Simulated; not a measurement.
# Formation energy of Te_O in ZrO₂

Te on an O site (Te_O) in ZrO₂ (Pca2₁), in a supercell of 96 atoms, by r²SCAN, at geometries from PBEsol. Formation energies are given with chemical potentials of the pure elements. For O that is the O-rich limit. Other conditions shift all charge states alike, by an amount that depends on the compounds of Te too. The solid line is the lowest formation energy, dotted lines continue each charge state, and the slope is the charge.

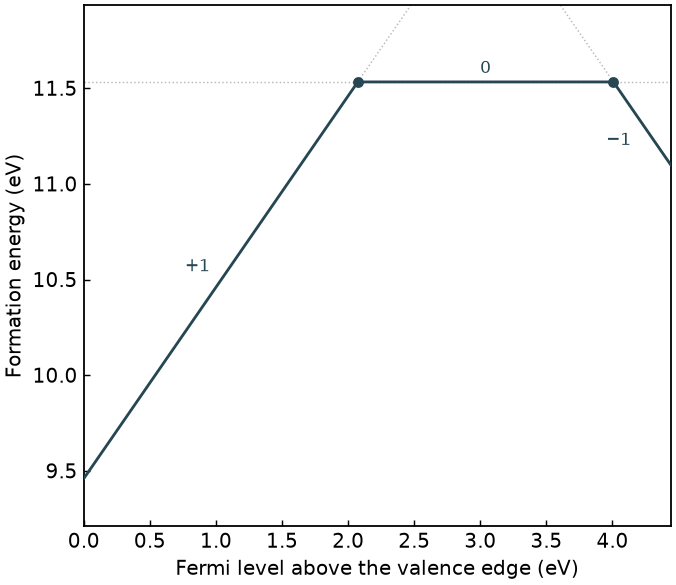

As the Fermi level rises through the gap, the lowest state goes +1 → 0 → −1. The transition levels are ε(+1/0) = 2.07 eV and ε(0/−1) = 4.01 eV, counted from the valence edge.

Charge states from +1 to −1 were run. Charged states carry corrections for the periodic images and the potential's zero, of up to 0.33 eV. The gap is 4.44 eV in r²SCAN, as a rule still less than the measured one. Te is taken from the pure element. If one of its compounds is more stable under these conditions, the defect costs more, by the same amount in every charge state. The host's structure is taken as given; whether ZrO₂ has it at room conditions isn't tested.

Unless a measurement is named, the values are calculated.

Wall times in the study that this comes from, which may hold more runs than are used here, all on 8 threads of Arm Neoverse V2, shared host:

| run | level | formula | atoms | charge | k-mesh | cutoff | wall time |
| --- | --- | --- | --- | --- | --- | --- | --- |
| SCF | r2SCAN, spin-polarised | Zr32TeO63 | 96 | -1 | 1×1×1 | 500 eV | 2 min |
| SCF | r2SCAN | Zr32TeO63 | 96 | 0 | 1×1×1 | 500 eV | 45 s |
| SCF | r2SCAN, spin-polarised | Zr32TeO63 | 96 | +1 | 1×1×1 | 500 eV | 2 min |
| SCF | r2SCAN | ZrO2 | 48 | 0 | 2×1×1 | 500 eV | 20 s |
| SCF and bands | r2SCAN | ZrO2 | 12 | 0 | 5×6×6 | 500 eV | 65 s |
| place-levels (post-processing) | r2SCAN | Zr32TeO63 | 96 | 0 | – | – | 0.23 s |

Each time is that of one step. Some steps read the files of earlier runs, which need not all be listed here.
